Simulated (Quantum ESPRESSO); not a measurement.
# Monolayer TlF: surface electronic structure, part 11 of 11

Wanted: the bands by layer, the work function or ionisation potential, and valence spectra of monolayer TlF.

Quantum ESPRESSO 7.5; DFT, PBE, plane waves, ultrasoft GBRV pseudopotentials, scalar-relativistic (the session's first sound run).

So far, gap on the k-mesh (eV): step 2 (the crystal that the slab is cut from) 1.94; step 3 (relaxing the atoms) 2.71; step 8 (with spin–orbit coupling: self-consistent run) 2.65; step 11 (before relaxation: self-consistent run) 2.71.

## Step 15: Maps in the surface zone

The bands are solved at chosen points on the fixed potential, and their plane-wave coefficients give each state's share by layer.

Contents of bands.in:

```
&control
  calculation = 'bands'
  prefix = 'pes'
  outdir = './tmp'
  pseudo_dir = './pp'
  verbosity = 'high'
/
&system
  ibrav = 0
  nat = 2
  ntyp = 2
  ecutwfc = 40.0
  ecutrho = 200.0
  occupations = 'smearing'
  nbnd = 18
  smearing = 'fd'
  degauss = 0.00147
/
&electrons
  conv_thr = 2e-09
  mixing_beta = 0.3
  electron_maxstep = 120
  mixing_mode = 'local-TF'
  diago_full_acc = .true.
/
ATOMIC_SPECIES
Tl 204.3800 tl_pbe_v1.2.uspp.F.UPF
F 18.9984 f_pbe_v1.4.uspp.F.UPF
CELL_PARAMETERS angstrom
 3.775825430 -0.000000000 0.000000000
 -0.222641550 3.769255500 0.000000000
 0.000000000 0.000000000 14.999998930
ATOMIC_POSITIONS crystal
Tl 0.500000000 0.500000000 0.500000050
F 0.000000000 0.000000000 0.500000050
K_POINTS crystal
313
 0.37862670 0.41634720 0.00000000 1
 0.43040780 0.41329390 0.00000000 1
 0.48218890 0.41024060 0.00000000 1
 -0.46603000 0.40718740 0.00000000 1
 -0.41424890 0.40413410 0.00000000 1
 -0.36246770 0.40108080 0.00000000 1
 ! [... 305 more points ...]
 -0.05178110 0.00305330 0.00000000 1
 0.00000000 0.00000000 0.00000000 1
```

On the command line:

```sh
$ OMP_NUM_THREADS=1 mpirun -n 8 pw.x -nk 8 -in bands.in > bands.out
```

Output:

```text
[banner, memory and clock lines left out]
Program PWSCF v.7.5 starts

          URL

     Atomic positions and unit cell read from directory:
     ./tmp/pes.save/

     Message from routine setup:
     using ibrav=0 with symmetry is DISCOURAGED, use correct ibrav instead

     G-vector sticks info

     bravais-lattice index     =            0
     lattice parameter (alat)  =       7.1353  a.u.
     unit-cell volume          =    1440.6395 (a.u.)^3
     number of atoms/cell      =            2
     number of atomic types    =            2
     number of electrons       =        20.00
     number of Kohn-Sham states=           18
     kinetic-energy cutoff     =      40.0000  Ry
     charge density cutoff     =     200.0000  Ry
     Exchange-correlation=  SLA  PW   PBX  PBC
                           (   1   4   3   4   0   0   0)

     celldm(1)=   7.135276  celldm(2)=   0.000000  celldm(3)=   0.000000
     celldm(4)=   0.000000  celldm(5)=   0.000000  celldm(6)=   0.000000

     crystal axes: (cart. coord. in units of alat)
               a(1) = (   1.000000  -0.000000   0.000000 )
               a(2) = (  -0.058965   0.998260   0.000000 )
               a(3) = (   0.000000   0.000000   3.972641 )

     reciprocal axes: (cart. coord. in units 2 pi/alat)
               b(1) = (  1.000000  0.059068 -0.000000 )
               b(2) = (  0.000000  1.001743 -0.000000 )
               b(3) = ( -0.000000 -0.000000  0.251722 )

     PseudoPot. # 1 for Tl read from file:
     ./pp/tl_pbe_v1.2.uspp.F.UPF
     Pseudo is Ultrasoft + core correction, Zval = 13.0
     Generated by new atomic code, or converted to UPF format
     Using radial grid of  899 points,  6 beta functions with:
                l(1) =   0
                l(2) =   0
                l(3) =   1
                l(4) =   1
                l(5) =   2
                l(6) =   2
     Q(r) pseudized with  6 coefficients,  rinner =    1.100   1.100   1.100
                                                       1.100   1.100

     PseudoPot. # 2 for F  read from file:
     ./pp/f_pbe_v1.4.uspp.F.UPF
     Pseudo is Ultrasoft, Zval =  7.0
     Generated by new atomic code, or converted to UPF format
     Using radial grid of  799 points,  4 beta functions with:
                l(1) =   0
                l(2) =   0
                l(3) =   1
                l(4) =   1
     Q(r) pseudized with  8 coefficients,  rinner =    0.950   0.950   0.950

     atomic species   valence    mass     pseudopotential
     Tl               13.00   204.38000     Tl( 1.00)
     F                 7.00    18.99840     F ( 1.00)

      4 Sym. Ops., with inversion, found

                                    s                        frac. trans.

      isym =  1     identity

 cryst.   s( 1) = (     1          0          0      )
                  (     0          1          0      )
                  (     0          0          1      )

 cart.    s( 1) = (  1.0000000  0.0000000  0.0000000 )
                  (  0.0000000  1.0000000  0.0000000 )
                  (  0.0000000  0.0000000  1.0000000 )

      isym =  2     180 deg rotation - cart. axis [0,0,1]

 cryst.   s( 2) = (    -1          0          0      )
                  (     0         -1          0      )
                  (     0          0          1      )

 cart.    s( 2) = ( -1.0000000 -0.0000000  0.0000000 )
                  (  0.0000000 -1.0000000  0.0000000 )
                  (  0.0000000  0.0000000  1.0000000 )

      isym =  3     inversion

 cryst.   s( 3) = (    -1          0          0      )
                  (     0         -1          0      )
                  (     0          0         -1      )

 cart.    s( 3) = ( -1.0000000 -0.0000000  0.0000000 )
                  (  0.0000000 -1.0000000  0.0000000 )
                  (  0.0000000  0.0000000 -1.0000000 )

      isym =  4     inv. 180 deg rotation - cart. axis [0,0,1]

 cryst.   s( 4) = (     1          0          0      )
                  (     0          1          0      )
                  (     0          0         -1      )

 cart.    s( 4) = (  1.0000000  0.0000000  0.0000000 )
                  (  0.0000000  1.0000000  0.0000000 )
                  (  0.0000000  0.0000000 -1.0000000 )

   Cartesian axes

     site n.     atom                  positions (alat units)
         1        Tl     tau(   1) = (   0.4705175   0.4991300   1.9863207  )
         2        F      tau(   2) = (   0.0000000   0.0000000   1.9863207  )

   Crystallographic axes

     site n.     atom                  positions (cryst. coord.)
         1        Tl     tau(   1) = (  0.5000000  0.5000000  0.5000001  )
         2        F      tau(   2) = (  0.0000000  0.0000000  0.5000001  )

     number of k points=   313  Fermi-Dirac smearing, width (Ry)=  0.0015
                       cart. coord. in units 2pi/alat
        k(    1) = (   0.3786267   0.4394375   0.0000000), wk =   0.0063898
        k(    2) = (   0.4304078   0.4394375   0.0000000), wk =   0.0063898
        k(    3) = (   0.4821889   0.4394375   0.0000000), wk =   0.0063898
        k(    4) = (  -0.4660300   0.3803698   0.0000000), wk =   0.0063898
        k(    5) = (  -0.4142489   0.3803698   0.0000000), wk =   0.0063898
        k(    6) = (  -0.3624677   0.3803697   0.0000000), wk =   0.0063898
        k(    7) = (  -0.3106866   0.3803697   0.0000000), wk =   0.0063898
        k(    8) = (  -0.2589055   0.3803698   0.0000000), wk =   0.0063898
        k(    9) = (  -0.2071244   0.3803698   0.0000000), wk =   0.0063898
        k(   10) = (  -0.1553433   0.3803697   0.0000000), wk =   0.0063898
        k(   11) = (  -0.1035622   0.3803697   0.0000000), wk =   0.0063898
        k(   12) = (  -0.0517811   0.3803698   0.0000000), wk =   0.0063898
        k(   13) = (   0.0000000   0.3803697   0.0000000), wk =   0.0063898
        k(   14) = (   0.0517811   0.3803697   0.0000000), wk =   0.0063898
        k(   15) = (   0.1035622   0.3803698   0.0000000), wk =   0.0063898
        k(   16) = (   0.1553433   0.3803698   0.0000000), wk =   0.0063898
[...]
cryst. coord.
[...]
k(  306) = (  -0.3624677   0.0213729   0.0000000), wk =   0.0063898
        k(  307) = (  -0.3106866   0.0183196   0.0000000), wk =   0.0063898
        k(  308) = (  -0.2589055   0.0152664   0.0000000), wk =   0.0063898
        k(  309) = (  -0.2071244   0.0122131   0.0000000), wk =   0.0063898
        k(  310) = (  -0.1553433   0.0091598   0.0000000), wk =   0.0063898
        k(  311) = (  -0.1035622   0.0061065   0.0000000), wk =   0.0063898
        k(  312) = (  -0.0517811   0.0030533   0.0000000), wk =   0.0063898
        k(  313) = (   0.0000000   0.0000000   0.0000000), wk =   0.0063898

     Dense  grid:    68735 G-vectors     FFT dimensions: (  36,  36, 128)

     Smooth grid:    49269 G-vectors     FFT dimensions: (  30,  30, 120)

     Dynamical RAM for                 wfc:       1.69 MB

     Dynamical RAM for     wfc (w. buffer):       1.69 MB

     Dynamical RAM for           str. fact:       2.10 MB

     Dynamical RAM for           local pot:       0.00 MB

     Dynamical RAM for          nlocal pot:       2.44 MB

     Dynamical RAM for                qrad:       2.27 MB

     Dynamical RAM for          rho,v,vnew:       6.94 MB

     Dynamical RAM for           G-vectors:       4.31 MB

     Dynamical RAM for          h,s,v(r/c):       0.06 MB

     Dynamical RAM for          <psi|beta>:       0.01 MB

     Dynamical RAM for                 psi:       3.38 MB

     Dynamical RAM for                hpsi:       3.38 MB

     Dynamical RAM for                spsi:       3.38 MB

     Dynamical RAM for      wfcinit/wfcrot:       3.39 MB

     Dynamical RAM for           addusdens:      25.43 MB

     Check: negative core charge=   -0.000005

     The potential is recalculated from file :
     ./tmp/pes.save/charge-density

     negative rho (up, down):  5.295E-02 0.000E+00
     Starting wfcs are   13 randomized atomic wfcs +    5 random wfcs

     Band Structure Calculation
     Davidson diagonalization with overlap

     Computing kpt #:     1  of    40 on this pool

     Computing kpt #:     2  of    40 on this pool
     c_bands:  1 eigenvalues not converged

     Computing kpt #:     3  of    40 on this pool

     Computing kpt #:     4  of    40 on this pool

     Computing kpt #:     5  of    40 on this pool

     Computing kpt #:     6  of    40 on this pool

     Computing kpt #:     7  of    40 on this pool

     Computing kpt #:     8  of    40 on this pool

     Computing kpt #:     9  of    40 on this pool

     Computing kpt #:    10  of    40 on this pool

     Computing kpt #:    11  of    40 on this pool

     Computing kpt #:    12  of    40 on this pool

     Computing kpt #:    13  of    40 on this pool

     Computing kpt #:    14  of    40 on this pool

     Computing kpt #:    15  of    40 on this pool

     Computing kpt #:    16  of    40 on this pool

[...]
c_bands:  1 eigenvalues not converged

[...]
c_bands:  1 eigenvalues not converged

[...]
Computing kpt #:    33  of    40 on this pool

     Computing kpt #:    34  of    40 on this pool

     Computing kpt #:    35  of    40 on this pool

     Computing kpt #:    36  of    40 on this pool

     Computing kpt #:    37  of    40 on this pool

     Computing kpt #:    38  of    40 on this pool

     Computing kpt #:    39  of    40 on this pool

     Computing kpt #:    40  of    40 on this pool

     ethr =  1.00E-11,  avg # of iterations = 62.5

     End of band structure calculation

          k = 0.3786 0.4394 0.0000 (  6161 PWs)   bands (ev):

   -23.4339 -12.3954 -12.3640 -12.3529 -12.1269 -12.0859  -6.7020  -5.7664
[... further rows ...]
```

It took 2.3 min on 8 MPI ranks of Arm Neoverse N1, shared host.

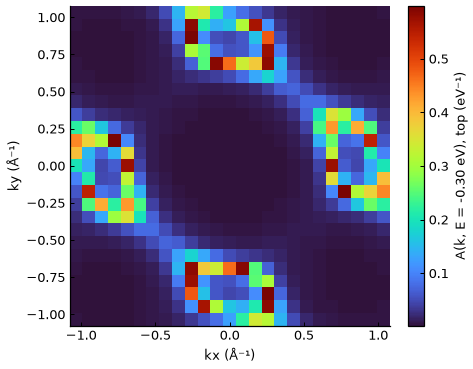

A(k, E = -0.30 eV), top over kx and ky. Zero: valence-band maximum; centre [0, 0, 0]; axes [1, 0, 0], [0, 1, 0].

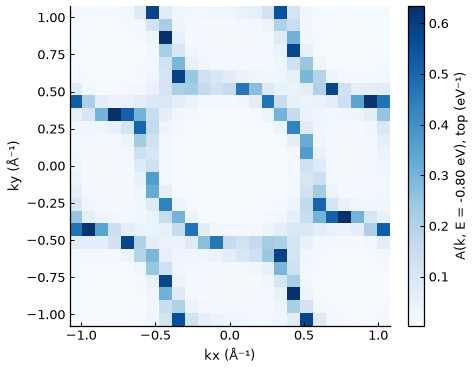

A(k, E = -0.80 eV), top over kx and ky. Zero: valence-band maximum; centre [0, 0, 0]; axes [1, 0, 0], [0, 1, 0].

Levels are drawn here with a half width of 0.08 eV, so heights of A(k,E) don't compare between steps with other widths.

In the map at -0.30 eV the intensity peaks 0.90 Å⁻¹ from the map's centre (the map runs past the first zone), and 13 % of the points pass 30 % of that peak; the grid step of 0.09 Å⁻¹ is coarse against sharp contours.

## Step 16: What came out

| Property | Result |
| --- | --- |
| ionisation potential | 4.87 eV |
| electron affinity (Kohn–Sham) | 2.16 eV |

The valence top of monolayer TlF lies 4.87 eV below the vacuum and the lowest empty level 2.16 eV without spin–orbit coupling (4.90 and 2.26 eV with it). The gap on the path is indirect, from S to Γ; with spin–orbit coupling it is indirect, from S to Γ, 2.65 eV. The scalar-relativistic gap is 0.77 eV wider than in the crystal as given, the usual direction, since the bands that disperse along the stacking narrow in few sheets; relaxation of the sheet may add to it. At 1486.7 eV the valence spectrum has its highest listed peak within 13 eV at 9.6 eV (Tl 5d). The shell named is the one with most of the intensity, cross sections included, not always the one with most states there. The in-plane lattice is the parent's, not this functional's own, and band edges are sensitive to such strain. Semilocal functionals put filled localised shells such as Tl 5d too near the top of the filled states. Runs of this task that aren't shown: a run on the same cell and settings as one shown (Quantum ESPRESSO). The affinity uses the Kohn–Sham gap, which is too small, so the true affinity is lower and the true ionisation potential usually higher.

[Logs are printed without paths, hosts, clocks, repeated set-up lines and the standing remarks that a program may print on its own settings, such as how far it seeks lower states.]

[Hosts, paths, dates, database ids (printed as entryN), source tags and the programs' standing remarks are cut or masked in the printed files.]

[Maps of the electrostatic potential energy from the unnamed code leave out the sawtooth potential of an applied field or a dipole correction, so their vacuum need not be flat; work functions include it.]
